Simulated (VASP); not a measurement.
# Electronic density of states of Sn

Sn (space group Fd3̄m, No. 227), a = 6.544 Å. Calculated in VASP with the PBEsol functional (8 × 8 × 8 k-points). The cell was relaxed with PBEsol. Zero is the Fermi level.

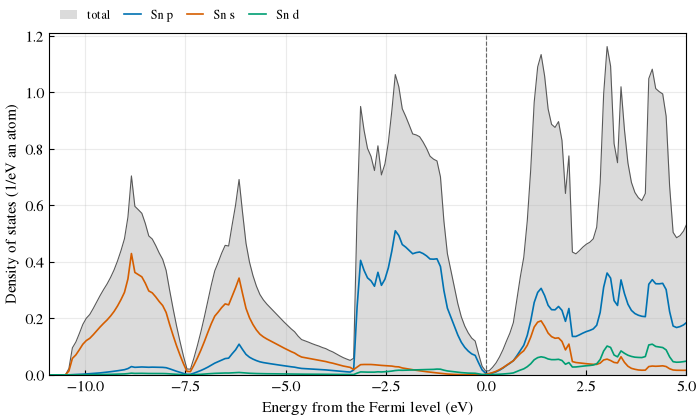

At the Fermi level there are 0.013 states per eV and atom. That is little: over the 2 eV below, the mean is 0.49, so the Fermi level sits in a dip. The filled states reach without a break from zero down to about −10.4 eV and hold 4 electrons an atom. The run's other 10 electrons an atom lie deeper. What lies between the atoms' spheres is in the total alone. No spin–orbit coupling is included, which for Sn changes the states noticeably.

Measured cost: 17 s on 2 MPI ranks of AMD EPYC 7R43 (Zen 3), shared host (VASP, SCF and DOS, PBEsol, Sn, 2 atoms, k-mesh 8×8×8, cutoff 400 eV).
